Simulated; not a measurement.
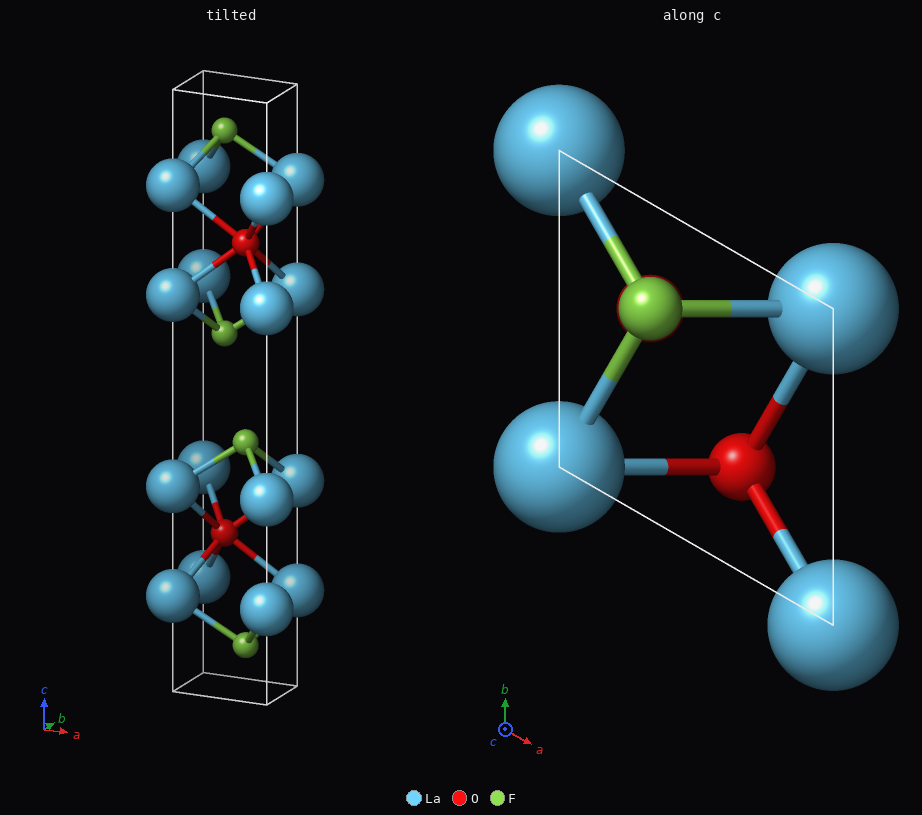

This ball-and-stick model is shown slightly off an axis and along the c axis. Thin lines show the conventional unit cell, with boundary atoms drawn in all their periodic places. Cell: a = 3.65 Å, b = 3.65 Å, c = 17.12 Å, α = 90.00°, β = 90.00°, γ = 120.00°.

Starting structure: a structure type filled with these elements by a generator (whether the compound takes this form wasn't checked). Earlier steps of the study, as a rule a relaxation of our own, may have changed the cell and positions, so they can lie some per cent off the listed ones. It was run through an electronic-structure code as a DFT input.

> Characterise what is shown.

The stoichiometry is La2OF2. The structure has P6_3/mmc (No. 194) symmetry and a primitive hexagonal lattice. Counting shared atoms by their share gives 4 La, 2 O, 4 F, or 10 atoms. The neighbours of La are three O and three F in an octahedral arrangement (about 2.6 Å to O, 2.5 Å to F). Each O has six La in a distorted trigonal prismatic arrangement at about 2.6 Å. Each F has three La in a trigonal pyramidal arrangement at about 2.5 Å. The bonds build La2OF2 layers parallel to (001).

Results below were computed with DFT PBE, scalar-relativistic, plane waves, PAW; the settings were a kinetic-energy cutoff of 420 eV, k-mesh 12×12×4, Gaussian smearing of 0.1 eV, no spin polarisation.

> Is the electronic structure metallic or gapped?

A metal: bands cross the Fermi level.

> List the Bader charges.

La +1.55 e; O -1.47 e; F -0.81 e.

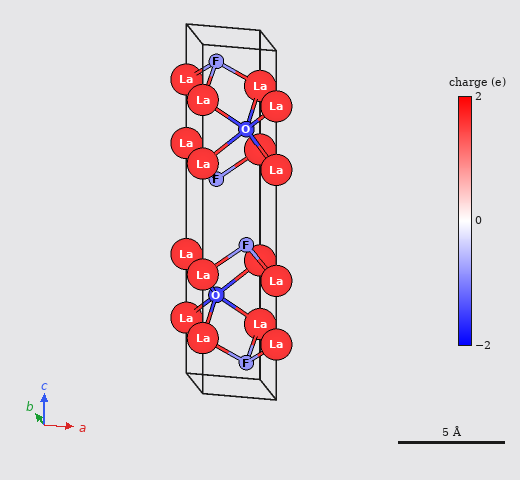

The atoms coloured by those charges. The run's cell of 10 atoms is drawn.

> Is the structure relaxed at this level of theory?

Yes. All forces vanish to within 0.01 eV/Å. The pressure is 0.0 GPa, close to zero.

Cost: the PBE single point behind this (10 atoms in its input) took 6.6 min of wall time on one thread of Intel Xeon at 2.5 GHz (Skylake/Cascade Lake), with a peak memory of 1.2 GiB. Launch command: `dft run input.yaml --threads 1 --pin off --max-ram 2560MiB --backend cpu --events-out ev --progress --plain --runs-dir out`. The host was shared, and the program was a development build.
